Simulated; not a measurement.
# La₃Al: density of states by element and shell

La₃Al, cubic, space group Pm3̄m (No. 221), a = 4.977 Å. An LDA+U calculation by the program (a plane-wave cutoff of 420 eV and 8 × 8 × 8 k-points); the density of states was taken on 10 × 10 × 10 k-points. An effective U acts on La f (6 eV). Zero is the Fermi level.

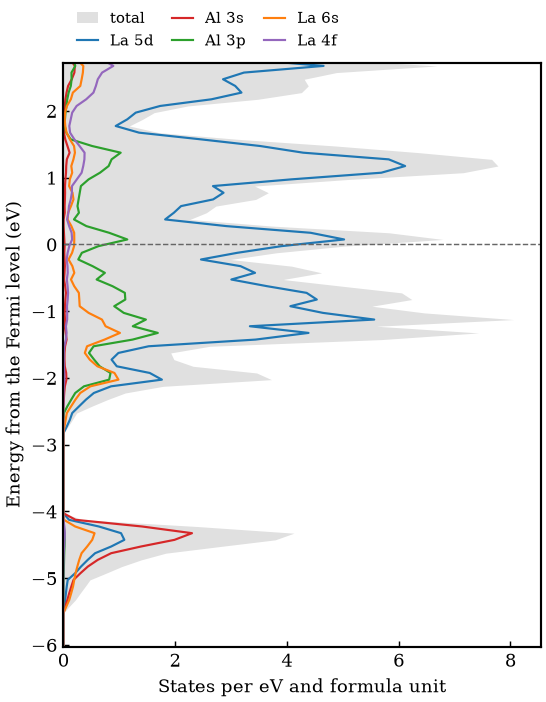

At the Fermi level the density of states is 5.4 states per eV and formula unit, mostly La 5d (77 %) with Al 3p (13 %). The Fermi level lies at a peak of the curve, which within 1.5 eV falls to 3.0 below and 2.3 above. The tallest filled peak in the plot stands near −1.1 eV and is mostly La 5d (67 %) with Al 3p (19 %).

Whether La₃Al takes this structure at room conditions isn't tested here.

Measured cost: 10 s on 4 threads of Arm Neoverse V1, shared host (SCF, states at listed k-points, bands and DOS, LDA+U, La3Al, 4 atoms, k-mesh 8×8×8, cutoff 420 eV, dense mesh 10×10×10).
